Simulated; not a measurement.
## Run report: LiFeW2O8, field-gradient calculation (part 1 of 2)

- system: LiFeW2O8 (C2/c, 24 atoms in the cell)
- method: DFT, RPBE, plane waves, PAW, spin-polarised

Figures and captions count atoms from 1; the log counts them from 0 in places.

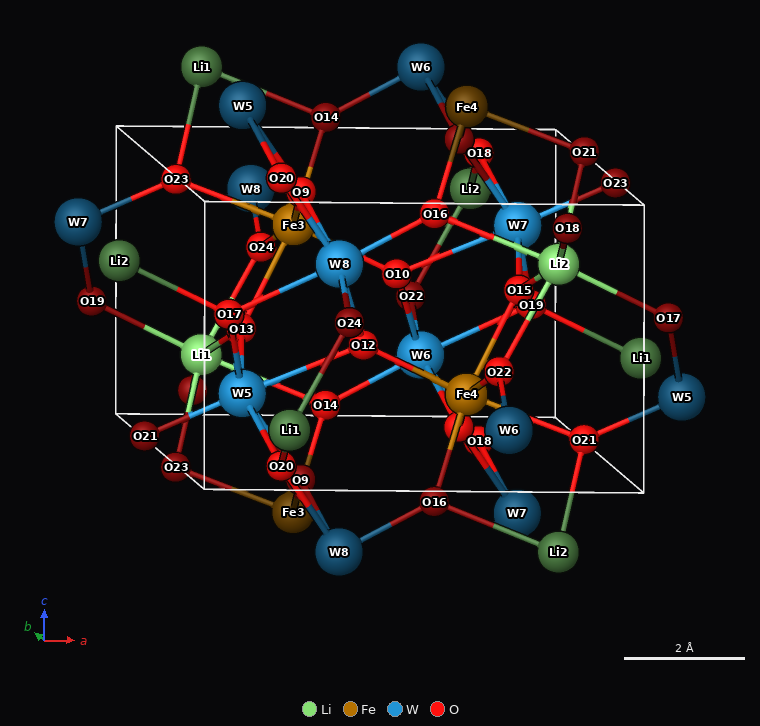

Figure 1. The structure as given in the input (ball-and-stick view of the cell of the calculation, seen slightly off an axis; neighbours outside the cell are drawn fainter; atoms are numbered from 1 in the order of the input).

### Input file
```yaml
crystal:
  lattice:
    - [4.6442, -5.70905, 0.0]
    - [4.6442, 5.70905, 0.0]
    - [-0.0510739477, 0.0, 4.9015339121]
  atoms:
    - { symbol: Li, position: [0.1615932299, 0.8384067701, 0.25] }
    - { symbol: Li, position: [0.8384067701, 0.1615932299, 0.75] }
    - { symbol: Fe, position: [0.3359548023, 0.6640451977, 0.75], spin: 5.0 }
    - { symbol: Fe, position: [0.6640451977, 0.3359548023, 0.25], spin: 5.0 }
    - { symbol: W, position: [0.1541579278, 0.3378003504, 0.2464714386] }
    - { symbol: W, position: [0.6621996496, 0.8458420722, 0.2535285614] }
    - { symbol: W, position: [0.8458420722, 0.6621996496, 0.7535285614] }
    - { symbol: W, position: [0.3378003504, 0.1541579278, 0.7464714386] }
    - { symbol: O, position: [0.3048451535, 0.4229714986, 0.9265881632] }
    - { symbol: O, position: [0.5770285014, 0.6951548465, 0.5734118368] }
    - { symbol: O, position: [0.6951548465, 0.5770285014, 0.0734118368] }
    - { symbol: O, position: [0.4229714986, 0.3048451535, 0.4265881632] }
    - { symbol: O, position: [0.1970645109, 0.562876385, 0.4130224983] }
    - { symbol: O, position: [0.437123615, 0.8029354891, 0.0869775017] }
    - { symbol: O, position: [0.8029354891, 0.437123615, 0.5869775017] }
    - { symbol: O, position: [0.562876385, 0.1970645109, 0.9130224983] }
    - { symbol: O, position: [0.0944712166, 0.1936786328, 0.558642553] }
    - { symbol: O, position: [0.8063213672, 0.9055287834, 0.941357447] }
    - { symbol: O, position: [0.9055287834, 0.8063213672, 0.441357447] }
    - { symbol: O, position: [0.1936786328, 0.0944712166, 0.058642553] }
    - { symbol: O, position: [0.9273389599, 0.3149182715, 0.1019777506] }
    - { symbol: O, position: [0.6850817285, 0.0726610401, 0.3980222494] }
    - { symbol: O, position: [0.0726610401, 0.6850817285, 0.8980222494] }
    - { symbol: O, position: [0.3149182715, 0.9273389599, 0.6019777506] }
  symmetry: { detect: false }
magnetization:
  spin_polarized: true
kpoints:
  mp_grid: { grid: [3, 3, 5] }
scf:
  occupations: { method: fermi_dirac, width: 0.02 }
hamiltonian:
  xc: rpbe
  pseudopotentials: { kind: paw }
output:
  forces: true
  stress: true
  populations: true
  efg:
    quadrupole_moments_barn: { Li: -0.0401, Fe: 0.16, O: -0.02558 }
    contact_densities: true
basis:
  ecutrho_ratio: 4
```

Hardware: 4 threads of Intel Xeon (Granite Rapids), 128 GiB of memory available, shared host.

Command:
```bash
dft run input.yaml --threads 4 --pin off --max-ram 8192MiB --backend cpu --events-out ev --progress --plain --runs-dir out
```

### Log
```
Warning: where an SCF of this run starts from atoms to list the orders of its open shells, Fe (sites 2, 3, from 0) starts with 4.00 μB on its 3d shell, in the place of the 5.00 μB that the deck gives it: its open shells can hold no more by Hund's first rule. To start from spheres of the given moment, type scf.initial_density.shell_occupations: []
W: output.efg is read without spin–orbit coupling, which moves field gradients at and beside such atoms by some per cent and up to a factor of two; PAW files take it under magnetization.noncollinear and magnetization.spin_orbit
Engine: dft, x86_64-unknown-linux-gnu
Pseudopotentials: kind: paw
Pseudopotential: Li, paw, valence charge 3, recommended cutoff 420 eV (normal), Li.paw
Pseudopotential: Fe, paw, valence charge 16, recommended cutoff 420 eV (normal), Fe.paw
Pseudopotential: W, paw, valence charge 14, recommended cutoff 420 eV (normal), W.paw
Pseudopotential: O, paw, valence charge 6, recommended cutoff 420 eV (normal), O.paw
Functional definition: RPBE
  parameter kappa = 0.804
  parameter beta = 0.06672455060314922
  exchange = rpbe_x(kappa = kappa, mu = beta*pi^2/3)
  correlation = pbe_c(beta = beta)
Crystal: 24 atoms, lattice volume = 259.918 Å³
Basis set: ecut = 420 eV, 5079 PW (Γ), exchange–correlation on 100×100×72 points (8 copies of the dense FFT grid, shifted against one another)
Bands: 124, of which v1, the nominal top of the filled ones, is band 95 counted from 1 (94 counted from 0)
Symmetry: 1 space group operations
k-points: 23 of 45 (time reversal used)
Non-local potential: Li, projectors of the file, l = 0: 3, l = 1: 2, l = 2: 1
Non-local potential: Fe, projectors of the file, l = 0: 3, l = 1: 2, l = 2: 3, l = 3: 1
Non-local potential: W, projectors of the file, l = 0: 3, l = 1: 2, l = 2: 2, l = 3: 1
Non-local potential: O, projectors of the file, l = 0: 2, l = 1: 2, l = 2: 1
PAW form: soft (Blöchl's): semilocal exchange-correlation on the pseudo side does not see the compensation charge
PAW frozen core: Fe, regenerated for the run's functional, and the local potential with it (the file was generated under x = pbe(κ = 0.804, μ = 0.2195149727645171), c = pbe(β = 0.06672455060314922))
PAW frozen core: W, regenerated for the run's functional, and the local potential with it (the file was generated under x = pbe(κ = 0.804, μ = 0.2195149727645171), c = pbe(β = 0.06672455060314922))
PAW frozen core: O, regenerated for the run's functional, and the local potential with it (the file was generated under x = pbe(κ = 0.804, μ = 0.2195149727645171), c = pbe(β = 0.06672455060314922))
PAW one-centre angular grid: Li, 110 points (default); XC on 64 Gauss nodes
PAW one-centre angular grid: Fe, 590 points (default); XC on 64 Gauss nodes
PAW one-centre angular grid: W, 590 points (default); XC on 64 Gauss nodes
PAW one-centre angular grid: O, 110 points (default); XC on 64 Gauss nodes
Initial density: superposition of atomic densities (chi_scale 0.1, normalization cell, long waves kept (reshape's long-wave potential 0.27 eV rms))
Starting moments: Σ|m| = 10 μB on 2 of 24 sites
Initial wavefunctions: pseudopotential atomic-orbital guess
Functional: x = rpbe, c = pbe(β = 0.06672455060314922)
SCF iter   1: F=—  HF=-60097.272117 eV  |F-HF|=—  |Δ(HF+E_count)|=         —  Δρ=8.34e-2 (↑7.90e-2 ↓8.34e-2)  dr2=8.57e1  dr2_m=7.67e-1  M=8.563 μB ∫|m|=8.563 μB  β_m=0.30  ethr=3.10e-3  ⟨swp⟩=6.2  Hψ=19467  notcnv=0  defer=194
Mixer restart at iter 1: flushing history
preconditioner: auto → Kerker (q_TF=auto, 2.589 Å⁻¹)  [metal: Δε(μ)=0.007 eV  Ē_g=12.619 eV  σ=0.020 eV  W_gap=0.08  n_scr=74 (ndim 8)  ℏωp=27.1 eV  f_vac=0.000  D(μ)=22.13/eV (n_scr^D=268)]
spin=Collinear: Kerker preconditioning applied to the charge; magnetization (m = ρ↑ − ρ↓) channel mixes plain (no charge-response kernel on spin).
SCF iter   2: F=—  HF=-60089.505816 eV  |F-HF|=—  |Δ(HF+E_count)|=    7.77e0  Δρ=4.70e-2 (↑4.70e-2 ↓3.06e-2)  dr2=2.04e1  dr2_m=8.29e-1  M=9.991 μB ∫|m|=9.993 μB  β_m=0.38  ethr=3.10e-3  ⟨swp⟩=3.0  Hψ=11641  notcnv=0  defer=944
preconditioner: auto → Resta (q_TF=auto, 2.589 Å⁻¹)  ε∞=5.9  [insulator: Δε(μ)=0.121 eV  Ē_g=12.257 eV  σ=0.020 eV  W_gap=0.90  n_scr=74 (ndim 8)  ℏωp=27.1 eV  f_vac=0.000  D(μ)=0.44/eV (n_scr^D=0)  ε∞_Penn≈5.9]
spin=Collinear: Resta preconditioning applied to the charge; magnetization (m = ρ↑ − ρ↓) channel mixes plain (no charge-response kernel on spin).
SCF iter   3: F=—  HF=-60086.492504 eV  |F-HF|=—  |Δ(HF+E_count)|=    3.01e0  Δρ=1.91e-2 (↑1.91e-2 ↓1.91e-2)  dr2=2.69e0  dr2_m=2.05e-1  M=10.000 μB ∫|m|=10.020 μB  β_m=0.46  ethr=3.10e-3  ⟨swp⟩=2.1  Hψ=8780  notcnv=0  defer=948
SCF iter   4: F=—  HF=-60086.316168 eV  |F-HF|=—  |Δ(HF+E_count)|=   1.76e-1  Δρ=1.59e-2 (↑8.28e-3 ↓1.59e-2)  dr2=7.08e-1  dr2_m=1.47e-1  M=10.000 μB ∫|m|=10.044 μB  β_m=0.52  ethr=1.42e-3  ⟨swp⟩=2.4  Hψ=7096  notcnv=0  defer=935
SCF iter   5: F=—  HF=-60086.615171 eV  |F-HF|=—  |Δ(HF+E_count)|=   2.99e-1  Δρ=1.08e-2 (↑2.53e-3 ↓1.08e-2)  dr2=3.51e-1  dr2_m=6.89e-2  M=10.000 μB ∫|m|=10.059 μB  β_m=0.76  ethr=3.72e-4  ⟨swp⟩=2.8  Hψ=10352  notcnv=0  defer=935
SCF iter   6: F=—  HF=-60086.722540 eV  |F-HF|=—  |Δ(HF+E_count)|=   1.07e-1  Δρ=3.79e-3 (↑2.41e-3 ↓3.79e-3)  dr2=1.06e-1  dr2_m=3.64e-3  M=10.000 μB ∫|m|=10.057 μB  β_m=0.71  ethr=1.85e-4  ⟨swp⟩=2.5  Hψ=8788  notcnv=0  defer=935
SCF iter   7: F=—  HF=-60086.705816 eV  |F-HF|=—  |Δ(HF+E_count)|=         —  Δρ=1.16e-3 (↑1.16e-3 ↓8.84e-4)  dr2=6.29e-3  dr2_m=3.27e-4  M=10.000 μB ∫|m|=10.056 μB  β_m=0.71  ethr=5.57e-5  ⟨swp⟩=2.3  Hψ=8338  notcnv=0  defer=935
Mixer restart at iter 7: flushing history
SCF iter   8: F=—  HF=-60086.711385 eV  |F-HF|=—  |Δ(HF+E_count)|=   5.57e-3  Δρ=4.59e-4 (↑3.07e-4 ↓4.59e-4)  dr2=1.24e-3  dr2_m=7.29e-5  M=10.000 μB ∫|m|=10.056 μB  β_m=0.82  ethr=3.31e-6  ⟨swp⟩=2.0  Hψ=9261  notcnv=0  defer=935
SCF iter   9: F=—  HF=-60086.712565 eV  |F-HF|=—  |Δ(HF+E_count)|=   1.18e-3  Δρ=2.05e-4 (↑1.32e-4 ↓2.05e-4)  dr2=3.63e-4  dr2_m=2.13e-5  M=10.000 μB ∫|m|=10.057 μB  β_m=0.91  ethr=6.51e-7  ⟨swp⟩=2.0  Hψ=8369  notcnv=0  defer=935
SCF iter  10: F=—  HF=-60086.712852 eV  |F-HF|=—  |Δ(HF+E_count)|=   2.87e-4  Δρ=1.66e-4 (↑8.83e-5 ↓1.66e-4)  dr2=1.31e-4  dr2_m=7.41e-6  M=10.000 μB ∫|m|=10.058 μB  β_m=0.94  ethr=1.91e-7  ⟨swp⟩=2.0  Hψ=9798  notcnv=0  defer=935
SCF iter  11: F=—  HF=-60086.712905 eV  |F-HF|=—  |Δ(HF+E_count)|=   5.32e-5  Δρ=6.25e-5 (↑6.25e-5 ↓3.66e-5)  dr2=2.31e-5  dr2_m=7.06e-7  M=10.000 μB ∫|m|=10.057 μB  β_m=0.92  ethr=6.89e-8  ⟨swp⟩=2.0  Hψ=10166  notcnv=0  defer=935
SCF iter  12: F=—  HF=-60086.712886 eV  |F-HF|=—  |Δ(HF+E_count)|=   1.96e-5  Δρ=5.69e-5 (↑3.86e-5 ↓5.69e-5)  dr2=2.21e-5  dr2_m=4.46e-7  M=10.000 μB ∫|m|=10.058 μB  β_m=0.84  ethr=1.22e-8  ⟨swp⟩=2.0  Hψ=10069  notcnv=0  defer=935
SCF iter  13: F=—  HF=-60086.712889 eV  |F-HF|=—  |Δ(HF+E_count)|=   2.94e-6  Δρ=1.08e-5 (↑9.94e-6 ↓1.08e-5)  dr2=1.15e-6  dr2_m=5.42e-9  M=10.000 μB ∫|m|=10.057 μB  β_m=0.80  ethr=1.16e-8  ⟨swp⟩=2.0  Hψ=9451  notcnv=0  defer=935
SCF iter  14: F=—  HF=-60102.836091 eV  |F-HF|=—  |Δ(HF+E_count)|=         —  Δρ=2.16e-1 (↑2.16e-1 ↓2.08e-1)  dr2=1.11e-1  dr2_m=1.07e2  M=0.000 μB ∫|m|=9.478 μB  β_m=1.00  ethr=6.03e-10  ⟨swp⟩=2.0  Hψ=10074  notcnv=0  defer=935
Mixer restart at iter 14: flushing history
SCF iter  15: F=—  HF=-60087.063752 eV  |F-HF|=—  |Δ(HF+E_count)|=    1.58e1  Δρ=1.96e-2 (↑5.91e-3 ↓1.96e-2)  dr2=1.18e0  dr2_m=1.41e-1  M=0.000 μB ∫|m|=9.520 μB  β_m=0.80  ethr=2.63e-5  ⟨swp⟩=4.5  Hψ=14890  notcnv=0  defer=935
SCF iter  16: F=—  HF=-60087.041752 eV  |F-HF|=—  |Δ(HF+E_count)|=   2.20e-2  Δρ=1.70e-2 (↑1.70e-2 ↓1.17e-2)  dr2=1.60e0  dr2_m=3.67e-2  M=0.000 μB ∫|m|=9.554 μB  β_m=0.61  ethr=2.63e-5  ⟨swp⟩=4.5  Hψ=18249  notcnv=0  defer=995
SCF iter  17: F=—  HF=-60086.757619 eV  |F-HF|=—  |Δ(HF+E_count)|=   2.84e-1  Δρ=5.72e-3 (↑5.72e-3 ↓9.41e-4)  dr2=6.77e-2  dr2_m=2.48e-2  M=0.000 μB ∫|m|=9.579 μB  β_m=0.81  ethr=2.63e-5  ⟨swp⟩=5.0  Hψ=14947  notcnv=0  defer=899
SCF iter  18: F=—  HF=-60086.757401 eV  |F-HF|=—  |Δ(HF+E_count)|=   2.18e-4  Δρ=2.62e-3 (↑2.62e-3 ↓1.78e-3)  dr2=9.62e-3  dr2_m=8.72e-3  M=-0.000 μB ∫|m|=9.593 μB  β_m=0.68  ethr=2.63e-5  ⟨swp⟩=2.7  Hψ=11008  notcnv=0  defer=996
SCF iter  19: F=—  HF=-60086.759314 eV  |F-HF|=—  |Δ(HF+E_count)|=   1.91e-3  Δρ=9.77e-4 (↑9.77e-4 ↓4.78e-4)  dr2=9.92e-4  dr2_m=1.13e-3  M=-0.000 μB ∫|m|=9.590 μB  β_m=0.62  ethr=5.06e-6  ⟨swp⟩=2.0  Hψ=10403  notcnv=0  defer=1001
SCF iter  20: F=—  HF=-60086.759748 eV  |F-HF|=—  |Δ(HF+E_count)|=   4.34e-4  Δρ=1.84e-4 (↑1.84e-4 ↓8.33e-5)  dr2=5.70e-5  dr2_m=2.61e-5  M=-0.000 μB ∫|m|=9.589 μB  β_m=0.77  ethr=5.22e-7  ⟨swp⟩=2.0  Hψ=10131  notcnv=0  defer=1001
SCF iter  21: F=—  HF=-60086.759791 eV  |F-HF|=—  |Δ(HF+E_count)|=   4.30e-5  Δρ=6.41e-5 (↑6.41e-5 ↓3.20e-5)  dr2=1.42e-5  dr2_m=1.61e-6  M=0.000 μB ∫|m|=9.589 μB  β_m=0.81  ethr=3.00e-8  ⟨swp⟩=2.0  Hψ=10051  notcnv=0  defer=1001
SCF iter  22: F=—  HF=-60086.759796 eV  |F-HF|=—  |Δ(HF+E_count)|=   4.33e-6  Δρ=1.69e-5 (↑1.69e-5 ↓9.04e-6)  dr2=6.50e-7  dr2_m=2.84e-7  M=0.000 μB ∫|m|=9.589 μB  β_m=0.90  ethr=7.48e-9  ⟨swp⟩=2.0  Hψ=9621  notcnv=0  defer=1001
SCF iter  23: F=—  HF=-60086.759796 eV  |F-HF|=—  |Δ(HF+E_count)|=   2.73e-7  Δρ=9.46e-6 (↑9.46e-6 ↓2.65e-6)  dr2=4.07e-7  dr2_m=3.53e-8  M=-0.000 μB ∫|m|=9.589 μB  β_m=0.95  ethr=3.42e-10  ⟨swp⟩=2.0  Hψ=10051  notcnv=0  defer=1001
SCF iter  24: F=—  HF=-60086.759796 eV  |F-HF|=—  |Δ(HF+E_count)|=   1.88e-8  Δρ=3.26e-6 (↑3.26e-6 ↓1.49e-6)  dr2=5.52e-8  dr2_m=3.53e-9  M=-0.000 μB ∫|m|=9.589 μB  β_m=0.88  ethr=2.14e-10  ⟨swp⟩=2.2  Hψ=8833  notcnv=0  defer=1001
SCF iter  25: F=-60086.759796 eV  HF=-60086.759796 eV  |F-HF|=1.70e-9  |Δ(HF+E_count)|=   1.26e-9  Δρ=8.72e-7 (↑8.72e-7 ↓6.01e-7)  dr2=4.21e-9  dr2_m=6.07e-10  M=0.000 μB ∫|m|=9.589 μB  ethr=2.90e-11  ⟨swp⟩=11.0  Hψ=28126  notcnv=0
SCF 1 converged in 25 iterations: F = -60086.759796 eV  dr2 = 4.21e-9
  greatest PAW one-centre occupation: 1.002 electrons in one spin orbital (limit 2), on the Fe atom at site 3 (counted from 0), in its partial waves of l = 1
WARN: the starting moments were not kept: 1 of 2 ended reversed and 1 kept their direction, counting a site from 0.1 μB. The largest reversed, site 3 (counted from 0, in the order of the report's site_moments_mub), started with +5.0 μB and closes at -3.7e0 μB in its sphere. The net magnetisation is 2.8e-14 μB in size, at most 0.1 of the 10 μB that the starting moments add up to as vectors. The SCF closed on another magnetic arrangement than the starting moments describe; that does not show which of the two is lower. To try another start: change the starting moments (crystal.atoms[].spin, magnetization.per_species, magnetization.initial_magnetization, or on a non-collinear deck that types none of these the spinor_matrix: blocks that start its atoms; where the total moment is fixed, keep their sum and leave initial_magnetization as it is; typed ones take the place of any that the run laid by itself, positive ones on a crystal's lanthanoids without a Hubbard term where scf.initial_density.shell_occupations: [] is typed); see also scf.mixing.spin_hold.
SCF converged after 25 iterations
Magnetization: 0.0000 μB (95.0000 up, 95.0000 down)
Absolute magnetization: 9.5978 μB (∫|ρ↑−ρ↓|, with the PAW one-centre terms)
Spin contamination: 4.9648 ħ² per cell (⟨S²⟩ above its minimum at these occupations)
Per-site moments (μB) at R_I (Å): [(0.0005347164461809302, 0.8585486615115923), (-0.0005347442507123133, 0.8585486615115919), (3.7162453503175072, 0.8048315590323442), (-3.7162390578456175, 0.8048315590323444), (0.0070696179081318495, 0.7361616688529403), (0.00706961692446368, 0.7361616688529404), (-0.007069622185557309, 0.7361616688529405), (-0.007069621381522787, 0.7361616688529401), (0.12711909808286384, 0.8048315590323446), (0.12711909057555146, 0.8048315590323442), (-0.12712094780951644, 0.8048315590323444), (-0.1271209623033131, 0.8048315590323445), (0.07920228943399252, 0.7466030357158097), (0.07920228609278214, 0.7466030357158095), (-0.07920324118866924, 0.7466030357158097), (-0.07920325143548114, 0.7466030357158097), (0.0020678451773672004, 0.771714116299758), (0.002067844943382047, 0.7717141162997581), (-0.002068057346568697, 0.7717141162997581), (-0.0020680627976429424, 0.7717141162997581), (-0.04106467503183994, 0.7361616688529403), (-0.04106467248195316, 0.7361616688529404), (0.041064260072510336, 0.7361616688529405), (0.04106426119044815, 0.7361616688529401)]
Free energy (F): -60086.759796 eV
Harris-Foulkes:  -60086.759796 eV  (|F-HF|=1.70e-9)
Internal energy: -60086.759796 eV  (E = F + TS)
E sigma→0 (E₀):  -60086.759796 eV
Fermi energy:    9.607900 eV
--- Per-component energies (eV) ---
  E_band       = -1913.427628
  E_kinetic    = 5312.426266
  E_local      = -16230.990913  (includes V_loc(G=0)·N_el)
  E_nonlocal   = 1128.358161
  E_hartree    = 6163.486230
  E_xc         = -2501.306557
  E_vxc        = -2777.421038  (∫ρ·V_xc dr)
  E_paw        = -39633.120201  (= ΣΔE_a)
  E_vpaw       = -1672.813520  (= ΣTr[D̂ρ^β])
  E_aug_tail   = 0.040365  (compensation charges beyond the density's cutoff)
  E_ewald      = -14325.152191
  E_core_change = -0.500956  (= ΣΔE_core)
  E_smearing   = -0.000000  (= −TS)
  E_closure    = 0.000000  (closes the sum)
  Σ components = -60086.759796   (vs F -60086.759796, Δ=0.00e0)
--- Forces (eV/Å), atoms counted from 1 ---
  atom   1  Li    -0.00000010     0.00419933    -0.00000017
  atom   2  Li    -0.00000003    -0.00418900    -0.00000020
  atom   3  Fe    -0.00000013     0.00159249     0.00000008
  atom   4  Fe    -0.00000005    -0.00163853     0.00000015
  atom   5  W      0.01119318    -0.00968154     0.01835587
  atom   6  W     -0.01119323    -0.00968128    -0.01835576
  atom   7  W     -0.01117443     0.00968655    -0.01835696
  atom   8  W      0.01117439     0.00968681     0.01835706
  atom   9  O      0.04609795    -0.01659637    -0.00262265
  atom  10  O     -0.04609769    -0.01659652     0.00262256
  atom  11  O     -0.04610345     0.01660010     0.00262726
  atom  12  O      0.04610374     0.01659997    -0.00262739
  atom  13  O      0.00602143     0.08707291    -0.02636869
  atom  14  O     -0.00602133     0.08707279     0.02636876
  atom  15  O     -0.00603616    -0.08708611     0.02635499
  atom  16  O      0.00603616    -0.08708620    -0.02635499
  atom  17  O     -0.11535289     0.03980251     0.03592086
  atom  18  O      0.11535276     0.03980236    -0.03592090
  atom  19  O      0.11535439    -0.03980373    -0.03592459
  atom  20  O     -0.11535451    -0.03980382     0.03592457
  atom  21  O     -0.01813078     0.02391736    -0.05834382
  atom  22  O      0.01813079     0.02391732     0.05834373
  atom  23  O      0.01811688    -0.02390541     0.05833645
  atom  24  O     -0.01811683    -0.02390544    -0.05833649
  max |Σ_I F_I| component: 2.35e-5 eV/Å
--- Stress (GPa, compression-positive) ---
        8.450373      -0.000000       0.139142
       -0.000000       8.967555      -0.000000
        0.139141      -0.000000       8.463339
  P = ⅓ Tr σ = 8.6271 GPa (86.271 kbar)
```

The run behind this (24 atoms in its input) took 89 s on 4 threads of Intel Xeon 6975P-C (Granite Rapids). The machine was shared with other jobs. The program was a development build.
